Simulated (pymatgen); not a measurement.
# Reading strain from powder lines: CaZn₂

CaZn₂ (space group Imma, No. 74), a = 4.549 Å, b = 7.343 Å and c = 7.431 Å (computed by DFT). Kinematic patterns for X-rays of 0.6887 Å, computed for this cell and for copies with all axes scaled by −2.0 % and +0.5 %.

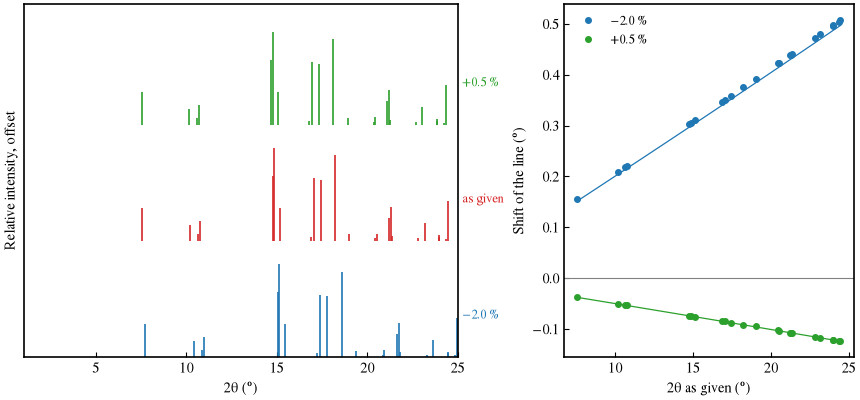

When every axis shrinks by 2.0 %, (011) at 7.56° moves by 0.16° and (231) at 24.45° by 0.51°. Differentiating Bragg's law gives Δ(2θ) = −2 tan θ · Δd/d (the curves on the right), so the same strain shifts lines at high angles most. That's why lattice constants are best taken from them. The structure is taken as given: this run doesn't tell whether it is the form that the compound takes at room conditions.

What the underlying runs cost (pymatgen, X-ray powder pattern, CaZn2): 3 runs, 1.4 to 1.5 s each, on 1 thread of Arm Neoverse V1, shared host.
